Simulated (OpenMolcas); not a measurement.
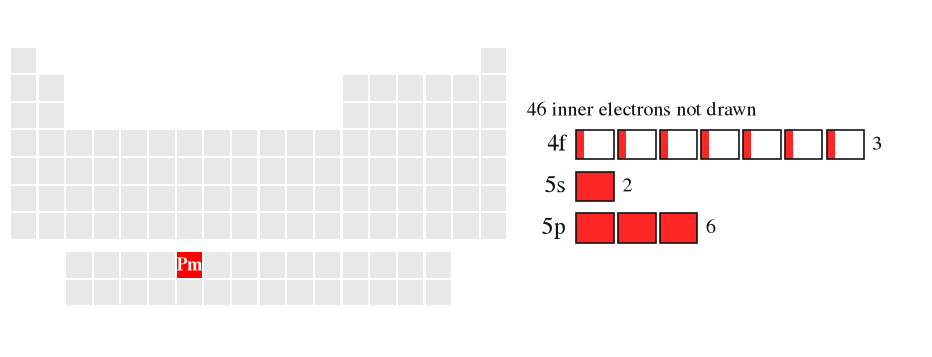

Left, the place of promethium in the periodic table; right, the outer shells of the leading configuration of the lowest level: a box for each of the 2l + 1 orbitals, shaded by the share of the shell that is filled, with the electron count at the right.

Run report: Pm⁴⁺, multiconfigurational calculation (part 1 of 2)

Pm⁴⁺. Computed at this level: state-averaged CASSCF, active space 3 electrons in the shell 4f, basis ANO-R3, X2C scalar Hamiltonian, spin-orbit coupling by RASSI with atomic mean-field integrals (OpenMolcas).

### Input
```
&GATEWAY
Coord
1

Pm 0.0 0.0 0.0
Basis=ANO-R3
Group=XYZ
NoMove
AngMom=0.0 0.0 0.0
AMFI
&SEWARD
&RASSCF
FileOrb=start.orb
Symmetry=2
Spin=4
nActEl=3 0 0
Inactive=15 12
Ras2=0 7
CIRoot=35 35 1
SDav=35
CIMx=300
Iter=120 100
PrWF=0.3
OrbListing=Nothing
MaxOrb=0
Atom
>>> COPY $Project.JobIph JOB001
&RASSCF
FileOrb=start.orb
Symmetry=2
Spin=2
nActEl=3 0 0
Inactive=15 12
Ras2=0 7
CIRoot=112 112 1
SDav=112
CIMx=300
Iter=120 100
PrWF=0.3
OrbListing=Nothing
MaxOrb=0
Atom
CIOnly
>>> COPY $Project.JobIph JOB002
&RASSI
NrOfJobIphs=2 35 89
1 2 3 4 5 6 7 8 9 10 11 12 13 14 15 16 17 18 19 20 21 22 23 24 25 26 27
28 29 30 31 32 33 34 35
1 2 3 4 5 6 7 8 9 10 11 12 13 14 15 16 17 18 19 20 21 22 23 24 25 26 27
28 29 30 31 32 33 34 35 36 37 38 39 40 41 42 43 44 45 46 47 48 49 50 51
52 53 54 55 56 57 58 59 60 61 62 63 64 65 66 67 68 69 70 71 72 73 74 75
76 77 78 79 80 81 82 83 84 85 86 87 88 89
IphNames
JOB001
JOB002
EJob
SpinOrbit
DIPRint=1.0
SOCoupling=1000.0
Subsets=2
MEES
Property=10
'ANGMOM' 1 'ANGMOM' 2 'ANGMOM' 3 'MLTPL  1' 1 'MLTPL  1' 2 'MLTPL  1' 3
'AMFI' 1 'AMFI' 2 'AMFI' 3 'MLTPL  2' 6
SOProperty=3
'ANGMOM' 1 'ANGMOM' 2 'ANGMOM' 3
```

The file start.orb holds starting orbitals from an earlier step. A driver script formed the levels outside the program, from RASSI's spin-orbit matrix and the active-space energies, averaged over the components of each term or state.

Run as:
```bash
OMP_NUM_THREADS=1 MOLCAS_MEM=2252 MOLCAS_PROJECT=a pymolcas a.inp > a.log  # once for each step of the input, in one work folder
```

### Log (extracts)
```
--- SEWARD ---
Basis set label: PM.ANO-R...9S7P5D5F3G1H.

      Electronic valence basis set:
      ------------------
      Associated Effective Charge  61.000000 au
      Associated Actual Charge     61.000000 au
      Nuclear Model: Finite nucleus - Gaussian distribution
        Gaussian exponent, Xi/bohr**(-2):  1.70600E+08

      Shell  nPrim  nBasis  Cartesian Spherical Contaminant
         s      25       9        X
         p      19       7        X
         d      12       5                 X
         f      10       5                 X
         g       5       3                 X
         h       4       1                 X
                  Relativistic X2C integrals
                  Atomic mean-field integrals
--- RASSCF ---
Wave function specifications:
      -----------------------------

      Number of closed shell electrons          54
      Number of electrons in active shells       3
      Max number of holes in RAS1 space          0
      Max nr of electrons in RAS3 space          0
      Number of inactive orbitals               27
      Number of active orbitals                  7
      Number of secondary orbitals              94
      Spin quantum number                      1.5
      State symmetry                             2
Orbital specifications:
      -----------------------

      Symmetry species                           1   2
                                                ag  au
      Frozen orbitals                            0   0
      Inactive orbitals                         15  12
      Active orbitals                            0   7
      RAS1 orbitals                              0   0
      RAS2 orbitals                              0   7
      RAS3 orbitals                              0   0
      Secondary orbitals                        46  48
      Deleted orbitals                           0   0
      Number of basis functions                 61  67
      Number of CSFs                            35
      Number of root(s) required                35
      Iter CI   SX   CI       RASSCF       Energy    max ROT     max BLB   max BLB  Level Ln srch  Step   QN
          iter iter root      energy       change     param      element    value   shift minimum  type update
 Nr of preliminary CI iterations:   1
      Total energies have been shifted. Add               -10000.00 au
        1   1    2    0   -13.40566698    0.00E+00   1.19E-07   15  18 1 -7.69E-08   0.00   0.00    SX    NO
        2   1    2    0   -13.40566698   -1.64E-11  -3.67E-08   13  30 1 -8.11E-08   0.00   0.00    SX    NO
        3   1    2    0   -13.40566698   -9.09E-12   1.25E-08   15  19 1 -5.68E-08   0.00   0.00    SX    NO
        4   1    1    0   -13.40566698   -5.46E-12   0.00E+00   13  30 1 -1.36E-08   0.00   0.00    SX    NO
      Convergence after  4 iterations
        5   1    1    0   -13.40566698    9.09E-12   0.00E+00   13  30 1 -1.36E-08   0.00   0.00    SX    NO
      Natural orbitals and occupation numbers for root  1
      sym 2:   0.258573   0.554235   0.729380   0.150717   0.568748   0.419848   0.318499
      Natural orbitals and occupation numbers for root  2
      sym 2:   0.762979   0.352309   0.616035   0.661993   0.276134   0.123023   0.207526
      Natural orbitals and occupation numbers for root  3
      sym 2:   0.772331   0.060703   0.724046   0.183754   0.649007   0.347195   0.262964
::    RASSCF root number  1 Total energy: -10013.47955834
::    RASSCF root number  2 Total energy: -10013.47955834
::    RASSCF root number  3 Total energy: -10013.47955834
::    RASSCF root number  4 Total energy: -10013.47955834
::    RASSCF root number  5 Total energy: -10013.47955834
::    RASSCF root number  6 Total energy: -10013.47955834
::    RASSCF root number  7 Total energy: -10013.47955834
::    RASSCF root number  8 Total energy: -10013.47955834
::    RASSCF root number  9 Total energy: -10013.47955834
::    RASSCF root number 10 Total energy: -10013.47955834
::    RASSCF root number 11 Total energy: -10013.47955834
::    RASSCF root number 12 Total energy: -10013.47955834
::    RASSCF root number 13 Total energy: -10013.47955834
::    RASSCF root number 14 Total energy: -10013.40566698
::    RASSCF root number 15 Total energy: -10013.40566698
::    RASSCF root number 16 Total energy: -10013.40566698
::    RASSCF root number 17 Total energy: -10013.40566698
::    RASSCF root number 18 Total energy: -10013.40566698
::    RASSCF root number 19 Total energy: -10013.40566698
::    RASSCF root number 20 Total energy: -10013.40566698
::    RASSCF root number 21 Total energy: -10013.40566698
::    RASSCF root number 22 Total energy: -10013.36344335
::    RASSCF root number 23 Total energy: -10013.36344335
::    RASSCF root number 24 Total energy: -10013.36344335
::    RASSCF root number 25 Total energy: -10013.36344335
::    RASSCF root number 26 Total energy: -10013.36344335
::    RASSCF root number 27 Total energy: -10013.36344335
::    RASSCF root number 28 Total energy: -10013.36344335
::    RASSCF root number 29 Total energy: -10013.36344335
::    RASSCF root number 30 Total energy: -10013.36344335
--- RASSCF ---
Wave function specifications:
      -----------------------------

      Number of closed shell electrons          54
      Number of electrons in active shells       3
      Max number of holes in RAS1 space          0
      Max nr of electrons in RAS3 space          0
      Number of inactive orbitals               27
      Number of active orbitals                  7
      Number of secondary orbitals              94
      Spin quantum number                      0.5
      State symmetry                             2
Orbital specifications:
      -----------------------

      Symmetry species                           1   2
                                                ag  au
      Frozen orbitals                            0   0
      Inactive orbitals                         15  12
      Active orbitals                            0   7
      RAS1 orbitals                              0   0
      RAS2 orbitals                              0   7
      RAS3 orbitals                              0   0
      Secondary orbitals                        46  48
      Deleted orbitals                           0   0
      Number of basis functions                 61  67
      Number of CSFs                           112
      Number of root(s) required               112
      Iter CI   SX   CI       RASSCF       Energy    max ROT     max BLB   max BLB  Level Ln srch  Step   QN
          iter iter root      energy       change     param      element    value   shift minimum  type update
 Nr of preliminary CI iterations:   1
        1   1    0    0-10013.29343162    0.00E+00   0.00E+00   17  33 2 -7.93E-03*  0.00   0.00    SX    NO
      Natural orbitals and occupation numbers for root  1
      sym 2:   0.397690   0.474977   0.434812   0.422578   0.417395   0.445098   0.407451
      Natural orbitals and occupation numbers for root  2
      sym 2:   0.469562   0.454205   0.399140   0.411427   0.436029   0.421699   0.407937
      Natural orbitals and occupation numbers for root  3
      sym 2:   0.470172   0.419382   0.408182   0.453755   0.413361   0.436120   0.399029
::    RASSCF root number  1 Total energy: -10013.40634469
::    RASSCF root number  2 Total energy: -10013.40634469
::    RASSCF root number  3 Total energy: -10013.40634469
::    RASSCF root number  4 Total energy: -10013.40634469
::    RASSCF root number  5 Total energy: -10013.40634469
::    RASSCF root number  6 Total energy: -10013.40634469
::    RASSCF root number  7 Total energy: -10013.40634469
::    RASSCF root number  8 Total energy: -10013.40634469
::    RASSCF root number  9 Total energy: -10013.40634469
::    RASSCF root number 10 Total energy: -10013.40634469
::    RASSCF root number 11 Total energy: -10013.40634469
::    RASSCF root number 12 Total energy: -10013.38223217
::    RASSCF root number 13 Total energy: -10013.38223217
::    RASSCF root number 14 Total energy: -10013.38223217
::    RASSCF root number 15 Total energy: -10013.38223217
::    RASSCF root number 16 Total energy: -10013.38223217
::    RASSCF root number 17 Total energy: -10013.38223217
::    RASSCF root number 18 Total energy: -10013.38223217
::    RASSCF root number 19 Total energy: -10013.38223217
::    RASSCF root number 20 Total energy: -10013.38223217
::    RASSCF root number 21 Total energy: -10013.36936086
::    RASSCF root number 22 Total energy: -10013.36936086
::    RASSCF root number 23 Total energy: -10013.36936086
::    RASSCF root number 24 Total energy: -10013.36936086
::    RASSCF root number 25 Total energy: -10013.36936086
::    RASSCF root number 26 Total energy: -10013.36936086
::    RASSCF root number 27 Total energy: -10013.36936086
::    RASSCF root number 28 Total energy: -10013.36936086
::    RASSCF root number 29 Total energy: -10013.36936086
::    RASSCF root number 30 Total energy: -10013.36936086
```

(Continued in part 2.) Outcome of the run: converged.

Run time: the OpenMolcas run behind this took 50 s (wall time) on one thread of Arm Neoverse V2. The host was shared with other jobs, which can slow a run.
